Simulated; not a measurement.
**InP (F-43m): given cell or relaxed cell?**

Wanted: the change of the gap of InP (F-43m) on relaxing cell and ions.

Main program and level: unnamed code; PBE, HSE06 and G0W0, plane waves, PAW.

### 1. Starting point

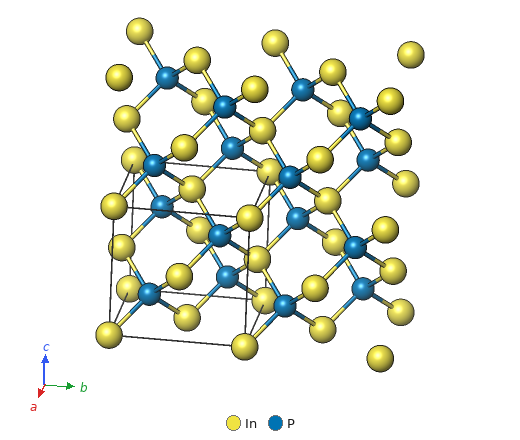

The cell as given, slightly off an axis (indium yellow, phosphorus blue). 1×2×2 cells are drawn. This picture shows the conventional cell, with its axes. Bonds to atoms that aren't drawn are left out. Some periodic images of atoms are drawn too.

The cell and positions come from the Crystallography Open Database and are kept as given unless a step says otherwise.

### 2. PBE bands at the given cell

Levels along a band path, at the cheap level, show where the edges lie and whether the meshes to come will hold them.

This step: DFT, PBE, plane waves, PAW; PAW set soft_1.

input.yaml reads:

```yaml
crystal:
  lattice:
    - [0.0, 2.93435, 2.93435]
    - [2.93435, 0.0, 2.93435]
    - [2.93435, 2.93435, 0.0]
  atoms:
    - { symbol: In, position: [0.0, 0.0, 0.0] }
    - { symbol: P, position: [0.25, 0.25, 0.25] }
kpoints:
  mp_grid: { grid: [8, 8, 8] }
  band_path:
    path:
      - [[0.0, 0.0, 0.0], [-0.5, -0.5, 0.0], [-0.375, -0.375, 0.25]]
      - [[-0.375, 0.0, 0.375], [0.0, 0.0, 0.0], [0.0, 0.0, 0.5], [-0.5, -0.25, 0.25], [-0.5, -0.5, 0.0]]
    npoints: 10
hamiltonian:
  xc: pbe
  pseudopotentials: { kind: paw, paw: { folder: soft_1 } }
scf:
  occupations: { method: fermi_dirac, width: 0.02 }
  n_extra_bands: 4
output:
  eigenvalues: true
  write_density: true
  write_potential: true
  elf: true
  volumetric_format: npy
```

The run is started by

```
$ dft run input.yaml --threads 3 --pin off --max-ram 92160MiB --backend cuda --events-out ev --progress --plain --runs-dir out --devices 1 --max-vram 13GiB
```

Numbers of over 12 decimals in the logs are rounded to 6 here.

Output:

```text
scf.n_extra_bands = 4 over 9 filled bands (N_el = 18.0): the run solves 13 bands
GPUs: using 1 of 1 available (devices: 1).
Engine: dft, x86_64-unknown-linux-gnu
Pseudopotentials: kind: paw
Pseudopotential: In, paw, valence charge 13, recommended cutoff 420 eV (normal), soft_1/In.paw
Pseudopotential: P, paw, valence charge 5, recommended cutoff 420 eV (normal), soft_1/P.paw
Functional definition: PBE
  parameter kappa = 0.804
  parameter beta = 0.066725
  exchange = pbe_x(kappa = kappa, mu = beta*pi^2/3)
  correlation = pbe_c(beta = beta)
device memory: the entry about to start is reckoned to put 0.7 GiB on a device that reports 37.9 GiB free (of which the cap on the GPU budget leaves the run 13.0 GiB)
GPU FFT provider: cuFFT
GPU libraries: cuBLAS 13.8.2, cuFFT 12.4.0, cuSOLVER 12.3.4
Crystal: 2 atoms, lattice volume = 50.532 Å³
Basis set: ecut = 420 eV, 965 PW (Γ)
Bands: 13, of which v1, the nominal top of the filled ones, is band 9 counted from 1 (8 counted from 0)
Symmetry: 24 space group operations
Space group: F-43m (ITA 216), of the structure as read, at distance tolerance 3.7e-5 Å
k-points: 29 of 512 (time reversal used)
Non-local potential: In, projectors of the file, l = 0: 2, l = 1: 2, l = 2: 2, l = 3: 1
Non-local potential: P, projectors of the file, l = 0: 2, l = 1: 2, l = 2: 1
PAW form: soft (Blöchl's): semilocal exchange-correlation on the pseudo side does not see the compensation charge
PAW one-centre angular grid: In, 590 points (default); XC on 64 Gauss nodes
PAW one-centre angular grid: P, 110 points (default); XC on 64 Gauss nodes
Initial density: superposition of atomic densities (chi_scale 0.1, normalization cell, long waves kept (reshape's long-wave potential 0.00 eV rms))
Initial wavefunctions: pseudopotential atomic-orbital guess
GPU buffer pool allocated for 27000 grid points (all kernels)
GPU transforms: local potential and band sums: pruned to the plane-wave sphere, on 27×27×27
Functional: x = pbe(κ = 0.804, μ = 0.219515), c = pbe(β = 0.066725)
SCF iter   1: F=—  HF=-6354.278631 eV  |F-HF|=—  |Δ(HF+E_count)|=         —  Δρ=3.46e-2  dr2=8.74e-1  ethr=3.10e-3  ⟨swp⟩=7.2  Hψ=2740  notcnv=0
preconditioner: auto → none  [insulator: Δε(μ)=0.973 eV  Ē_g=14.482 eV  σ=0.020 eV  W_gap=1.00  n_scr=14 (ndim 8)  ℏωp=22.2 eV  f_vac=0.000  D(μ)=0.00/eV (n_scr^D=0)  ε∞_Penn≈3.3]
SCF iter   2: F=—  HF=-6354.061172 eV  |F-HF|=—  |Δ(HF+E_count)|=   2.17e-1  Δρ=1.58e-2  dr2=8.89e-2  ethr=3.10e-3  ⟨swp⟩=3.2  Hψ=917  notcnv=0
SCF iter   3: F=—  HF=-6354.052653 eV  |F-HF|=—  |Δ(HF+E_count)|=   8.52e-3  Δρ=6.40e-3  dr2=1.46e-2  ethr=4.94e-4  ⟨swp⟩=2.8  Hψ=664  notcnv=0
SCF iter   4: F=—  HF=-6354.053033 eV  |F-HF|=—  |Δ(HF+E_count)|=   3.80e-4  Δρ=1.05e-3  dr2=3.80e-4  ethr=8.09e-5  ⟨swp⟩=3.5  Hψ=770  notcnv=0
SCF iter   5: F=—  HF=-6354.052821 eV  |F-HF|=—  |Δ(HF+E_count)|=   2.12e-4  Δρ=2.43e-4  dr2=1.39e-5  ethr=2.11e-6  ⟨swp⟩=2.0  Hψ=664  notcnv=0
SCF iter   6: F=—  HF=-6354.052871 eV  |F-HF|=—  |Δ(HF+E_count)|=   5.06e-5  Δρ=3.46e-5  dr2=3.92e-7  ethr=7.71e-8  ⟨swp⟩=3.0  Hψ=642  notcnv=0
SCF iter   7: F=-6354.052871 eV  HF=-6354.052871 eV  |F-HF|=6.30e-9  |Δ(HF+E_count)|=   1.35e-7  Δρ=3.75e-6  dr2=4.60e-9  ethr=5.56e-10  ⟨swp⟩=5.2  Hψ=1677  notcnv=0
SCF 1 converged in 7 iterations: F = -6354.052871 eV  dr2 = 4.60e-9
[...]
device memory: the entry about to start is reckoned to put 0.8 GiB on a device that reports 36.9 GiB free (of which the cap on the GPU budget leaves the run 13.0 GiB)
NSCF: frozen V_eff on 62 k-points, pencils in batches of 32, up to order 60
SCF converged after 7 iterations
Free energy (F): -6354.052871 eV
Harris-Foulkes:  -6354.052871 eV  (|F-HF|=6.30e-9)
Internal energy: -6354.052871 eV  (E = F + TS)
E sigma→0 (E₀):  -6354.052871 eV
Fermi energy:    7.337387 eV
--- Per-component energies (eV) ---
  E_band       = -52.191001
  E_kinetic    = 287.740567
  E_local      = -1333.484618  (includes V_loc(G=0)·N_el)
  E_nonlocal   = 359.652999
  E_hartree    = 535.119735
  E_xc         = -215.482153
  E_vxc        = -150.000808  (∫ρ·V_xc dr)
  E_paw        = -4768.492889  (= ΣΔE_a)
  E_vpaw       = -286.337882  (= ΣTr[D̂ρ^β])
  E_aug_tail   = 0.000148  (compensation charges beyond the density's cutoff)
  E_ewald      = -1219.106662
  E_smearing   = -0.000000  (= −TS)
  E_closure    = -0.000000  (closes the sum)
  Σ components = -6354.052871   (vs F -6354.052871, Δ=0.00e0)
--- Band table (eV; the first three rows and the last of 29) ---
  k-point 0: bands = [... 5 lower, -4.5095, 6.9803, 6.9803, 6.9803, 7.6725, 11.0695, 11.0695, 11.0695]
  k-point 1: bands = [... 5 lower, -4.3320, 5.4422, 6.7956, 6.7956, 8.6206, 11.2196, 11.3450, 11.3450]
  k-point 2: bands = [... 5 lower, -3.8367, 3.5492, 6.4268, 6.4268, 8.7666, 11.7666, 11.7666, 12.2889]
  k-point 28: bands = [... 5 lower, -2.0714, 1.3995, 4.0456, 4.0881, 11.2704, 11.3442, 12.5400, 13.1851]
```

Elapsed: 7.2 s, on 1 × NVIDIA H100 80GB HBM3 (shared by 6 runs) with 3 threads of AMD EPYC 7R13 (Zen 3), shared host; peak memory 0.89 GiB.

This step gave:

```yaml
filled_bands: 9
gap: 0.6922 eV
valence_top_at: Γ
conduction_bottom_at: Γ
least_direct_gap: 0.6922 eV
```

The gap is direct, at Γ.

### 3. The relaxed cell

Cell and ions were relaxed with PBE; that run is not shown. It left this cell:

The structure is cubic, space group F-43m (No. 216). The conventional cell has a = 5.960 Å, b = 5.960 Å, c = 5.960 Å, α = 90.00°, β = 90.00°, γ = 90.00°. Nearest to In lie 4 P at 2.58 Å. P has 4 In at 2.58 Å nearest. Farther neighbours are not listed.

### 4. PBE at the relaxed cell

The cell differs from the one that the last finished run ended in (a 4.150 → 4.214 Å, b 4.150 → 4.214 Å, c 4.150 → 4.214 Å).

input.yaml, the sections that differ from step 2:

```yaml
crystal:
  lattice:
    - [0.0, 2.9800004146, 2.9800004146]
    - [2.9800004146, 0.0, 2.9800004146]
    - [2.9800004146, 2.9800004146, 0.0]
  atoms:
    - { symbol: In, position: [0.0, 0.0, 0.0] }
    - { symbol: P, position: [0.25, 0.25, 0.25] }
kpoints:
  mp_grid: { grid: [6, 6, 6] }
  band_path:
    path:
      - [[0.0, 0.0, 0.0], [-0.5, -0.5, 0.0], [-0.375, -0.375, 0.25]]
      - [[-0.375, 0.0, 0.375], [0.0, 0.0, 0.0], [0.0, 0.0, 0.5], [-0.5, -0.25, 0.25], [-0.5, -0.5, 0.0]]
    npoints: 10
output:
  eigenvalues: true
# hamiltonian, scf: as in step 2
```

Output:

```text
[...]
GPUs: using 1 of 1 available (devices: 1).
[...]
GPU FFT provider: cuFFT
GPU libraries: cuBLAS 13.8.2, cuFFT 12.4.0, cuSOLVER 12.3.4
Crystal: 2 atoms, lattice volume = 52.927 Å³
Basis set: ecut = 420 eV, 1037 PW (Γ)
Bands: 13, of which v1, the nominal top of the filled ones, is band 9 counted from 1 (8 counted from 0)
[... 1 set-up line as in the run before ...]
[...]
Fermi energy:    6.643986 eV
[...]
--- Band table (eV; the first three rows and the last of 16) ---
  k-point 0: bands = [... 5 lower, -4.7708, 6.4145, 6.4145, 6.4145, 6.8515, 10.4958, 10.4958, 10.4958]
  k-point 1: bands = [... 5 lower, -4.4823, 4.2523, 6.1345, 6.1345, 8.0346, 10.8281, 10.9090, 10.9090]
  k-point 2: bands = [... 5 lower, -3.7432, 2.0134, 5.6956, 5.6956, 7.9396, 11.2510, 11.2510, 12.5151]
  k-point 15: bands = [... 5 lower, -2.5614, 0.9747, 3.8023, 3.8380, 9.7082, 9.9298, 13.0494, 13.3756]
[key lines of the parts left out:]
SCF converged after 7 iterations
Free energy (F): -6354.063844 eV
```

Wall time 7.3 s (1 × NVIDIA H100 80GB HBM3 (shared by 6 runs) with 3 threads); peak memory 0.88 GiB; 2.6 s of CPU time.

This step gave:

```
gap                  : 0.4371 eV
valence top at       : Γ
conduction bottom at : Γ
least direct gap     : 0.4371 eV
```

The gap is direct, at Γ.

### 5. HSE06 at the relaxed cell

The screened hybrid is the usual rung above semilocal functionals: a quarter of exact exchange, cut off beyond a few ångström.

This step: DFT, HSE06, plane waves, PAW; PAW set soft_1.

input.yaml reads:

```yaml
crystal:
  lattice:
    - [0.0, 2.9800004146, 2.9800004146]
    - [2.9800004146, 0.0, 2.9800004146]
    - [2.9800004146, 2.9800004146, 0.0]
  atoms:
    - { symbol: In, position: [0.0, 0.0, 0.0] }
    - { symbol: P, position: [0.25, 0.25, 0.25] }
kpoints:
  mp_grid: { grid: [4, 4, 4] }
  band_path:
    path:
      - [0.0, 0.0, 0.0]
      - [-0.5, -0.5, 0.0]
      - [-0.375, -0.375, 0.25]
      - [-0.375, 0.0, 0.375]
      - [0.0, 0.0, 0.5]
      - [-0.5, -0.25, 0.25]
    npoints: 1
hamiltonian:
  xc: hse06
  pseudopotentials: { kind: paw, paw: { folder: soft_1 } }
scf:
  occupations: { method: fixed }
  n_extra_bands: 4
output:
  eigenvalues: true
  write_density: true
  write_potential: true
  elf: true
  volumetric_format: npy
```

Output:

```text
[...]
GPUs: using 1 of 1 available (devices: 1).
[...]
davidson cushion auto → on  (no smearing: the cushion is to keep the highest requested band from converging to the state above it; pin scf.eigensolver.cushion to override)
[...]
GPU FFT provider: cuFFT
GPU libraries: cuBLAS 13.8.2, cuFFT 12.4.0, cuSOLVER 12.3.4
Crystal: 2 atoms, lattice volume = 52.927 Å³
Basis set: ecut = 420 eV, 1037 PW (Γ)
[...]
Internal energy: -6358.480979 eV  (E = F + TS)
E sigma→0 (E₀):  -6358.480979 eV
Fermi energy:    6.014992 eV
[...]
--- Band table (eV; the first three rows and the last of 8) ---
  k-point 0: bands = [... 5 lower, -6.3518, 6.0150, 6.0150, 6.0150, 7.2393, 10.9152, 10.9152, 10.9152]
  k-point 1: bands = [... 5 lower, -5.6739, 2.4435, 5.4580, 5.4580, 8.4419, 11.6297, 11.6297, 12.0995]
  k-point 2: bands = [... 5 lower, -4.6468, 0.0529, 5.0301, 5.0301, 8.1466, 11.6456, 11.6456, 13.9419]
  k-point 7: bands = [... 5 lower, -3.9264, 0.1714, 3.0160, 3.1021, 11.0428, 11.1920, 12.3709, 13.0341]
[key lines of the parts left out:]
Free energy (F): -6358.480979 eV
```

Elapsed: 14 s, on 1 × NVIDIA H100 80GB HBM3 (shared by 6 runs) with 3 threads; peak memory 1 GiB; 13 s of CPU time.

Numbers from this step:

```
gap                  : 1.224 eV
valence top at       : Γ
conduction bottom at : Γ
least direct gap     : 1.224 eV
```

The gap stands +0.79 eV against PBE.

### 6. G0W0 at the relaxed cell

Now the one-shot GW correction: screening in the RPA, then the self-energy of the levels asked for. This step takes PAW set soft_1 files.

This step: G0W0 on PBE, plane waves, PAW; PAW set soft_1.

input.yaml reads:

```yaml
crystal:
  lattice:
    - [0.0, 2.9800004146, 2.9800004146]
    - [2.9800004146, 0.0, 2.9800004146]
    - [2.9800004146, 2.9800004146, 0.0]
  atoms:
    - { symbol: In, position: [0.0, 0.0, 0.0] }
    - { symbol: P, position: [0.25, 0.25, 0.25] }
kpoints:
  mp_grid: { grid: [4, 4, 4] }
hamiltonian:
  xc: pbe
  pseudopotentials: { kind: paw, paw: { folder: soft_1 } }
scf:
  occupations: { method: fixed }
gw:
  n_empty_bands: 157
  ecut_chi: 120
  qp_bands: [v2, c2]
  qp_kpoints: band_edges
  screening: { model: contour_deformation }
```

Output:

```text
GPUs: using 1 of 1 available (devices: 1).
[...]
GPU FFT provider: cuFFT
GPU libraries: cuBLAS 13.8.2, cuFFT 12.4.0, cuSOLVER 12.3.4
Crystal: 2 atoms, lattice volume = 52.927 Å³
Basis set: ecut = 420 eV, 1037 PW (Γ)
Bands: 13, of which v1, the nominal top of the filled ones, is band 9 counted from 1 (8 counted from 0)
[... 1 set-up line as in the run before ...]
[...]
k-points: 8 of 64 (time reversal used)
[...]
1    11     11.1765    -6.9126    -4.6241   -11.6048  0.7329    11.2448    11.2446  root
[...]
6     8      4.2852   -15.3496     2.2129   -12.6472  0.7038     3.7795     3.7958  root
     6     9      4.2852   -15.3496     2.2129   -12.6472  0.7038     3.7795     3.7958  root
     6    10      8.2721    -6.1981    -3.7991    -9.8192  0.7594     8.0953     8.0940  root
     6    11      8.6980    -7.7102    -4.0506   -11.7529  0.7474     8.6901     8.6900  root
[key lines of the parts left out:]
SCF converged after 7 iterations
Free energy (F): -6353.968740 eV
Fermi energy:    6.452529 eV
```

The job ended after 8.2 s (1 × NVIDIA H100 80GB HBM3 (shared by 6 runs) with 3 threads; peak memory 1.1 GiB; 8.9 s of CPU time).

Numbers from this step:

* bands summed: 166
* RPA ε∞ on this mesh (eigenvalues): 136.9, 136.9, 136.9
* plane waves in the screening matrix: 169
* G0W0 gap on the mesh: 0.8706 eV
* k of the valence top: 0, 0, 0
* k of the conduction bottom: 0, 0, 0
* starting gap on the mesh: 0.4245 eV
* least direct G0W0 gap on the computed points: 0.8706 eV

The gap on the mesh goes from 0.42 eV to 0.87 eV, a correction of +0.45 eV. Between the two edge states, bare exchange in place of the xc potential would open the gap by 5.75 eV, and correlation takes back 5.30 eV.

### 7. G0W0 at the given cell

input.yaml, the sections that differ from step 6:

```yaml
crystal:
  lattice:
    - [0.0, 2.93435, 2.93435]
    - [2.93435, 0.0, 2.93435]
    - [2.93435, 2.93435, 0.0]
  atoms:
    - { symbol: In, position: [0.0, 0.0, 0.0] }
    - { symbol: P, position: [0.25, 0.25, 0.25] }
gw:
  n_empty_bands: 150
  ecut_chi: 120
  qp_bands: [v2, c2]
  qp_kpoints: band_edges
  screening: { model: contour_deformation }
# kpoints, hamiltonian, scf: as in step 6
```

Output:

```text
GPUs: using 1 of 1 available (devices: 1).
[...]
GPU FFT provider: cuFFT
GPU libraries: cuBLAS 13.8.2, cuFFT 12.4.0, cuSOLVER 12.3.4
Crystal: 2 atoms, lattice volume = 50.532 Å³
Basis set: ecut = 420 eV, 965 PW (Γ)
Bands: 13, of which v1, the nominal top of the filled ones, is band 9 counted from 1 (8 counted from 0)
[... 1 set-up line as in the run before ...]
[...]
k-points: 8 of 64 (time reversal used)
[...]
1    11     11.7822    -7.0653    -4.6248   -11.7924  0.7407    11.8849    11.8845  root
[...]
7     8      4.0771   -15.3071     2.4184   -12.3513  0.6999     3.5199     3.5395  root
     7     9      4.1163   -14.6256     2.2815   -11.8208  0.7029     3.5715     3.5929  root
     7    10     11.2988    -6.9539    -4.3167   -11.2150  0.7400    11.2432    11.2430  root
     7    11     11.3753    -9.0184    -4.9426   -14.1990  0.7165    11.6160    11.6133  root
[key lines of the parts left out:]
SCF converged after 7 iterations
Free energy (F): -6353.944518 eV
Fermi energy:    7.024351 eV
```

It took 11 s on 1 × NVIDIA H100 80GB HBM3 (shared by 6 runs) with 3 threads; peak memory 1.1 GiB; 9.8 s of CPU time.

This step gave:

```yaml
bands_summed: 159
rpa_eps_infinity_on_this_mesh_eigenvalues: 47.15, 47.15, 47.15
plane_waves_in_the_screening_matrix: 169
g0w0_gap_on_the_mesh: 1.178 eV
k_of_the_valence_top: 0, 0, 0
k_of_the_conduction_bottom: 0, 0, 0
starting_gap_on_the_mesh: 0.6788 eV
least_direct_g0w0_gap_on_the_computed_points: 1.178 eV
```

The gap on the mesh goes from 0.68 eV to 1.18 eV, a correction of +0.50 eV. Between the two edge states, bare exchange in place of the xc potential would open the gap by 5.92 eV, and correlation takes back 5.42 eV.

### 8. Together

G0W0 rows are gaps on the mesh, lowered by the amount that the mesh misses the start's edges, a rough step that assumes the same correction there.

| level | given cell (eV) | relaxed cell (eV) | change (eV) |
| --- | --- | --- | --- |
| PBE | 0.69 | 0.44 | −0.26 |
| HSE06 | - | 1.22 | - |
| G0W0@PBE | 1.18 | 0.87 | −0.31 |

### 9. Summary of results

```json
{
 "volume change": "+4.7 %",
 "PBE, given cell": "0.69 eV",
 "PBE, relaxed cell": "0.44 eV",
 "HSE06, relaxed cell": "1.22 eV",
 "G0W0@PBE, relaxed cell": "0.87 eV",
 "G0W0@PBE, given cell": "1.18 eV",
 "known limits": "not at the basis limit; mesh may overstate the screening; no spin-orbit coupling; coarse k mesh"
}
```

**Reading.** Relaxation changes the volume by +4.7 % and the gap by −0.26 eV (PBE) and −0.31 eV (G0W0@PBE). Bands and cutoff are finite, so the gap is not at the basis limit. The miss can reach some tenths of an eV and take either sign; the mesh is an error of its own. The 4×4×4 mesh is coarse for this cell (its supercell is 17 Å along the shortest edge). The RPA ε∞ on it, from the PBE start, is 47.15; such meshes misread the long-range screening, most where the gap is narrow. The RPA ε∞ on this mesh reaches over 25; with a narrow direct gap a coarse mesh can overstate it, and the correction is then too small. The many-body steps are scalar-relativistic: spin-orbit coupling is not in them.

[Paths, hosts, dates, memory and timing lines, banners, echoed tables and standing remarks are left out of the program output.]

[Logs are printed without paths, hosts, clocks, repeated set-up lines and the standing remarks that a program may print on its own settings, such as how far it seeks lower states.]

[Runs of the session that timed out or met a known fault of the program may be left out.]

[Cells called generated may have been cut or substituted from an entry of the Crystallography Open Database or the Materials Project.]

[Hosts, paths, dates, database ids (printed as entryN), source tags and the programs' standing remarks are cut or masked in the printed files.]
